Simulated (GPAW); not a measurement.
Two runs for the Zr L₃ edge of atom 1 in ZrO2 (Cubic zirconia, Fm-3m). Run A: GPAW, PBE, full core hole (charged cell), 18-atom cell with 6.2 Å between holes, 4×5×5 k points, dipole transitions, Gaussian full width 1.57 eV up to 4 eV, rising linearly to 3.5 eV at 25 eV. Run B differs in one choice.

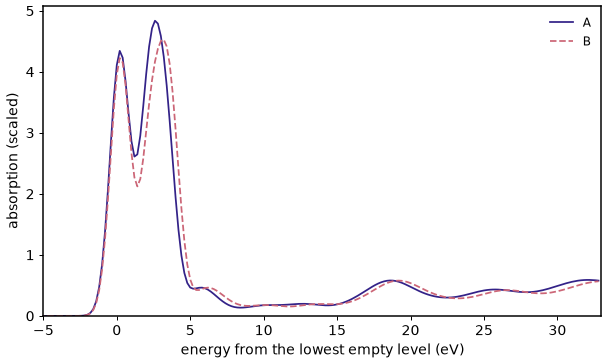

Energy from the lowest empty level; intensity scaled to a mean of 1 over the first 20 eV.

The database entry behind the starting cell differs from later determinations by our own check (about 0.5 % short), so it need not match the best structure at ambient conditions.

Question: What was changed?
a) the volume of the cell
b) the k mesh of the spectrum
c) the k mesh of the field
d) the plane-wave cutoff

(a): run B changes the volume scale from 1 to 0.94. The scaled spectrum changes by 18 % r.m.s. The highest intensity below 24 eV goes from 2.6 eV (4.84) to 3.2 eV (4.53). Other settings could leave a like mark; this is the one that was changed.

Run times and hardware (GPAW, PBE, ZrO2, cutoff 500 eV), all on 4 MPI ranks of Intel Xeon Platinum 8488C (Sapphire Rapids), shared host:

| run | atoms | k-mesh | spectrum's k-mesh | empty bands | core hole | wall time |
| --- | --- | --- | --- | --- | --- | --- |
| SCF | 3 | 8×8×8 | – | – | – | 6.7 s |
| core-level spectrum | 18 | 3×4×4 | 4×5×5 | 149 | FCH | 4.6 min |
| core-level spectrum | 18 | 3×4×4 | 4×5×5 | 142 | FCH | 5.5 min |

[Hosts, paths, dates, database ids (printed as entryN), source tags and the programs' standing remarks are cut or masked in the printed files.]

[Lists of maxima count a maximum above −3 eV only where it reaches 4 % of the highest in the window and stands out from its surroundings by 2 % of it (1.5 % where it reaches 55 %); shoulders and weaker maxima are passed over, and of the rest the first, up to two pre-edge ones and the few strongest are named.]
